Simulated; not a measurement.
Single-point calculation, with input and output: TaN

System: TaN (P1, 8 atoms in the cell).
Method: DFT PBE, scalar-relativistic, plane waves, PAW, no spin polarisation.

The structure derives from an entry of the Crystallography Open Database. It belongs to a series of runs on one base structure; here: cell sheared at random, sigma 0.03, atoms nudged by 0.01 A. Figures and captions count atoms from 1; the log counts them from 0 in places.

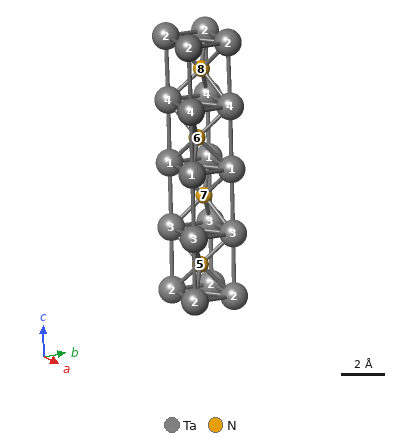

**Figure 1.** The input geometry (ball-and-stick view of the reduced cell, seen slightly off an axis; atoms are numbered from 1 in the order of the input). Near neighbours in the crystal (not all of them lie inside the picture): Ta has 6 N at 2.11 to 2.46 Å and 8 Ta at 2.76 to 3.11 Å; N has 6 Ta at 2.11 to 2.46 Å.

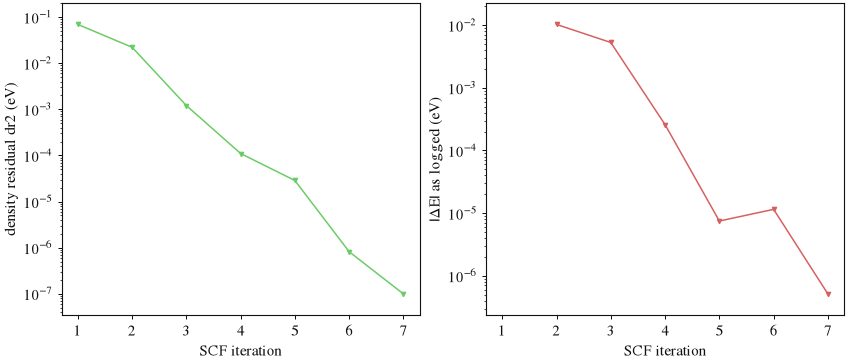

**Figure 2.** Convergence of the self-consistent field: density residual dr2 and size of the energy change against the SCF iteration. The residual falls at every step.

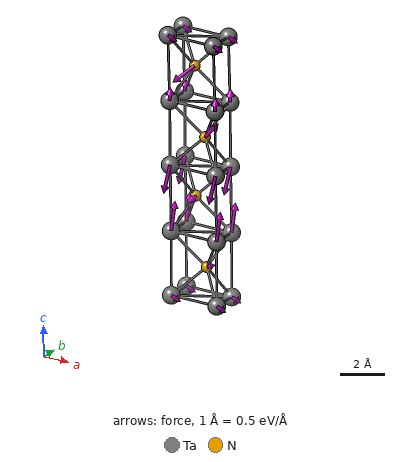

**Figure 3.** Forces on the atoms as pink arrows (ball-and-stick view of the reduced cell, seen slightly off an axis). The largest act on Ta3 (0.71 eV/Å); Ta1 (0.69 eV/Å); N8 (0.65 eV/Å); N6 (0.49 eV/Å), among others. Atoms are counted from 1 in the order of the input and aren't labelled in the picture. The geometry is not a stationary point of this energy.

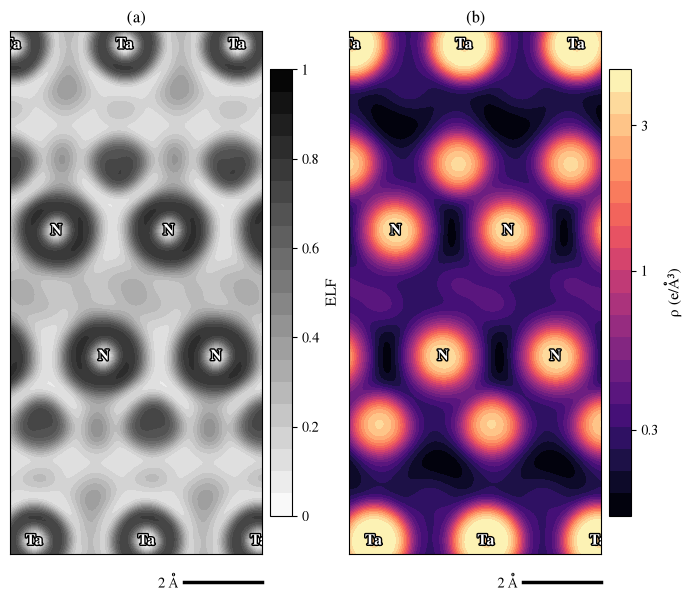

**Figure 4.** (a) electron localisation function; (b) valence pseudo-density on the (101) plane of the conventional cell. Away from the nuclei the density in this plane falls to 0.16 e/Å³ at its lowest. The strong features right at Ta lie inside the PAW spheres (semicore, d or f shells) and say nothing about bonding. In a PAW calculation such maps are meaningful between the atoms, not at the nuclei.

The input that produced these results follows, with the program's output.

Input
```yaml
crystal:
  lattice:
    - [2.7529808394, 0.0554234946, 0.0898313201]
    - [-1.3284922655, 2.5536118548, 0.0759182432]
    - [0.3642920333, 0.5658223063, 12.2375152833]
  atoms:
    - { symbol: Ta, position: [0.0018682503, 0.0003319142, 0.5015809722] }
    - { symbol: Ta, position: [0.0100615174, 0.009949973, 0.0009665648] }
    - { symbol: Ta, position: [-0.0008582021, 0.0005803637, 0.2481779768] }
    - { symbol: Ta, position: [-0.0050437675, -0.0020296301, 0.7495003223] }
    - { symbol: "N", position: [0.3364897118, 0.6628766594, 0.1254225887] }
    - { symbol: "N", position: [0.3334964514, 0.6679755418, 0.6254604382] }
    - { symbol: "N", position: [0.668245518, 0.3338114434, 0.3743482718] }
    - { symbol: "N", position: [0.6557405207, 0.3265037344, 0.8745428652] }
basis:
  ecutwfc: 420
kpoints:
  mp_grid: { grid: [12, 12, 4] }
hamiltonian:
  xc: pbe
scf:
  occupations: { method: gaussian, width: 0.15 }
output:
  forces: true
  stress: true
  eigenvalues: true
  write_density: true
  write_potential: true
  elf: true
  volumetric_format: npy
```

Run as:
```bash
dft run input.yaml --threads 2 --pin off --max-ram 5120MiB --backend cpu --events-out ev --progress --plain --runs-dir out
```

What the program printed
```
Engine: dft, x86_64-unknown-linux-gnu
Pseudopotentials: kind: paw
Pseudopotential: Ta, paw, valence charge 13, recommended cutoff 420 eV (normal), Ta.paw
Pseudopotential: N, paw, valence charge 5, recommended cutoff 420 eV (normal), N.paw
Functional definition: PBE
  parameter kappa = 0.804
  parameter beta = 0.06672455060314922
  exchange = pbe_x(kappa = kappa, mu = beta*pi^2/3)
  correlation = pbe_c(beta = beta)
Crystal: 8 atoms, lattice volume = 86.664 Å³
Basis set: ecut = 420 eV, 1677 PW (Γ), exchange–correlation on 40×40×180 points (8 copies of the dense FFT grid, shifted against one another)
Bands: 44, of which v1, the nominal top of the filled ones, is band 36 counted from 1 (35 counted from 0)
Symmetry: 1 space group operations
Space group: P1 (ITA 1), of the structure as read, at distance tolerance 4.4e-5 Å
k-points: 292 of 576 (time reversal used)
Non-local potential: Ta, projectors of the file, l = 0: 3, l = 1: 2, l = 2: 2, l = 3: 1
Non-local potential: N, projectors of the file, l = 0: 2, l = 1: 2, l = 2: 1
PAW form: soft (Blöchl's): semilocal exchange-correlation on the pseudo side does not see the compensation charge
PAW one-centre angular grid: Ta, 590 points (default); XC on 64 Gauss nodes
PAW one-centre angular grid: N, 110 points (default); XC on 64 Gauss nodes
Initial density: superposition of atomic densities (neutral atoms: chi_scale 0, normalization atom), corrected by the library's trained network
Initial wavefunctions: pseudopotential atomic-orbital guess
Functional: x = pbe(κ = 0.804, μ = 0.2195149727645171), c = pbe(β = 0.06672455060314922)
SCF iter   1: F=—  HF=-41270.917208 eV  |F-HF|=—  |Δ(HF+E_count)|=         —  Δρ=9.29e-3  dr2=6.94e-2  ethr=1.77e-3  ⟨swp⟩=5.0  Hψ=50118  notcnv=0
preconditioner: auto → Kerker (q_TF=auto, 2.645 Å⁻¹)  [metal: Δε(μ)=0.004 eV  Ē_g=9.209 eV  σ=0.150 eV  W_gap=0.01  n_scr=24 (ndim 8)  ℏωp=25.2 eV  f_vac=0.000  D(μ)=1.78/eV (n_scr^D=6)]
SCF iter   2: F=—  HF=-41270.906859 eV  |F-HF|=—  |Δ(HF+E_count)|=   1.03e-2  Δρ=5.53e-3  dr2=2.22e-2  ethr=9.63e-5  ⟨swp⟩=1.0  Hψ=15184  notcnv=0
SCF iter   3: F=—  HF=-41270.901555 eV  |F-HF|=—  |Δ(HF+E_count)|=   5.30e-3  Δρ=9.37e-4  dr2=1.21e-3  ethr=3.08e-5  ⟨swp⟩=2.3  Hψ=17178  notcnv=0
SCF iter   4: F=—  HF=-41270.901295 eV  |F-HF|=—  |Δ(HF+E_count)|=   2.59e-4  Δρ=3.93e-4  dr2=1.10e-4  ethr=1.68e-6  ⟨swp⟩=2.0  Hψ=17252  notcnv=0
SCF iter   5: F=—  HF=-41270.901288 eV  |F-HF|=—  |Δ(HF+E_count)|=   7.48e-6  Δρ=1.76e-4  dr2=2.86e-5  ethr=1.52e-7  ⟨swp⟩=2.0  Hψ=17920  notcnv=0
SCF iter   6: F=—  HF=-41270.901276 eV  |F-HF|=—  |Δ(HF+E_count)|=   1.15e-5  Δρ=3.48e-5  dr2=8.16e-7  ethr=3.98e-8  ⟨swp⟩=2.0  Hψ=17649  notcnv=0
SCF iter   7: F=-41270.901277 eV  HF=-41270.901277 eV  |F-HF|=5.96e-8  |Δ(HF+E_count)|=   5.13e-7  Δρ=7.75e-6  dr2=9.91e-8  ethr=1.39e-10  ⟨swp⟩=14.9  Hψ=93372  notcnv=0
SCF 1 converged in 7 iterations: F = -41270.901277 eV  dr2 = 9.91e-8
  greatest PAW one-centre occupation: 0.999 electrons in one spin orbital (limit 2), on the Ta atom at site 2 (counted from 0), in its partial waves of l = 0
SCF converged after 7 iterations
Free energy (F): -41270.901277 eV
Harris-Foulkes:  -41270.901277 eV  (|F-HF|=5.96e-8)
Internal energy: -41270.881855 eV  (E = F + TS)
E sigma→0 (E₀):  -41270.891566 eV
Entropy (-TS):   -0.019422 eV (-2.428 meV/atom)
Fermi energy:    19.890232 eV
--- Per-component energies (eV) ---
  E_band       = -210.160160
  E_kinetic    = 1999.741769
  E_local      = -2426.452083  (includes V_loc(G=0)·N_el)
  E_nonlocal   = 241.776082
  E_hartree    = 817.683185
  E_xc         = -1119.883706
  E_vxc        = -1129.638929  (∫ρ·V_xc dr)
  E_paw        = -34097.249447  (= ΣΔE_a)
  E_vpaw       = -530.958836  (= ΣTr[D̂ρ^β])
  E_aug_tail   = 0.001020  (compensation charges beyond the density's cutoff)
  E_ewald      = -6686.498675
  E_smearing   = -0.019422  (= −TS)
  E_closure    = 0.000000  (closes the sum)
  Σ components = -41270.901277   (vs F -41270.901277, Δ=0.00e0)
--- Forces (eV/Å), atoms counted from 1 ---
  atom   1  Ta     0.02714744     0.16383370    -0.67076571
  atom   2  Ta    -0.19719497    -0.12077085    -0.14389196
  atom   3  Ta     0.02512031    -0.12469603     0.70156224
  atom   4  Ta     0.00607747    -0.00240732     0.33368103
  atom   5  N     -0.13700673    -0.14773440     0.05190276
  atom   6  N     -0.05862153    -0.39391906     0.29076269
  atom   7  N      0.02183911     0.22131807    -0.15668911
  atom   8  N      0.31263339     0.40439085    -0.40656515
  max |Σ_I F_I| component: 1.50e-5 eV/Å
--- Stress (GPa, compression-positive) ---
       32.909510      -4.370146     -15.337237
       -4.370146       1.541001     -19.212269
      -15.337235     -19.212268     -13.901722
  P = ⅓ Tr σ = 6.8496 GPa (68.496 kbar)
--- Band table (eV; the first three rows and the last of 292) ---
  k-point 0: bands = ["-48.3716", "-48.3657", "-48.3420", "-48.3333", "-15.4105", "-15.1559", "-15.0918", "-14.8219", "-14.5024", "-14.4943", "-14.4439", "-14.4367", "-14.2304", "-14.2177", "-14.2019", "-14.1883", "2.5955", "3.5269", "3.7116", "4.9364", "10.8041", "12.7220", "12.9087", "15.1035", "15.6801", "15.9824", "16.2136", "16.2684", "16.5657", "16.9652", "17.2287", "18.1927", "18.7129", "18.7845", "19.0652", "19.2603", "20.0896", "20.2607", "20.6069", "20.8463", "21.3356", "21.6499", "21.8812", "22.2504"]
  k-point 1: bands = ["-48.3712", "-48.3663", "-48.3416", "-48.3335", "-15.3897", "-15.2386", "-15.0065", "-14.8452", "-14.5021", "-14.4948", "-14.4432", "-14.4372", "-14.2293", "-14.2201", "-14.1996", "-14.1893", "2.6670", "3.1987", "4.0785", "4.8171", "10.9667", "12.0540", "13.6236", "15.0207", "15.4027", "15.7163", "16.2510", "16.6060", "16.7077", "16.9723", "17.5712", "17.7824", "18.3931", "18.5540", "19.1383", "19.8110", "20.0804", "20.2903", "20.5683", "20.9997", "21.2422", "21.6980", "21.7785", "22.1378"]
  k-point 2: bands = ["-48.3706", "-48.3670", "-48.3411", "-48.3338", "-15.3385", "-15.3197", "-14.9123", "-14.9095", "-14.5016", "-14.4953", "-14.4425", "-14.4378", "-14.2275", "-14.2230", "-14.1970", "-14.1908", "2.8555", "2.8964", "4.4761", "4.5245", "11.3948", "11.4318", "14.3872", "14.4325", "15.4297", "15.4742", "16.3856", "16.4494", "17.1018", "17.2048", "17.6136", "17.7055", "18.0445", "18.1621", "19.5955", "19.6317", "20.3185", "20.3723", "20.7105", "20.7555", "21.4873", "21.4925", "21.8381", "21.9281"]
  k-point 291: bands = ["-48.2389", "-48.2354", "-48.2106", "-48.2031", "-15.6662", "-15.6602", "-15.5824", "-15.5772", "-15.0118", "-14.9955", "-14.8359", "-14.8311", "-14.7688", "-14.7663", "-14.6565", "-14.6543", "4.4032", "4.4482", "5.5885", "5.6533", "11.6726", "11.7178", "12.7216", "12.7667", "14.0549", "14.1211", "14.6295", "14.7031", "15.3522", "15.3922", "16.4320", "16.5813", "17.2502", "17.3666", "18.1480", "18.2079", "21.9141", "22.0063", "24.1103", "24.1728", "24.8037", "24.8214", "25.3524", "25.3830"]
```

Results in brief

```json
{"quantity": "outcome", "value": "converged"}
{"quantity": "space group (tolerance 0.01 Å)", "value": "P1 (1)"}
{"quantity": "electrons treated", "value": "72"}
{"quantity": "free energy", "value": "−41270.9013 eV"}
{"quantity": "Fermi energy", "value": "19.890 eV"}
{"quantity": "gap on the k-point mesh", "value": "none (metallic)"}
{"quantity": "pressure", "value": "6.85 GPa"}
{"quantity": "largest force (length of the vector)", "value": "0.713 eV/Å"}
{"quantity": "hardware", "value": "2 threads of Intel Xeon (Sapphire Rapids), 176 GiB of memory available, shared host"}
{"quantity": "wall time", "value": "52 s (CPU time 1.7 min)"}
{"quantity": "peak memory", "value": "0.98 GiB"}
```

Notes

Spin–orbit coupling is left out, which matters for Ta.
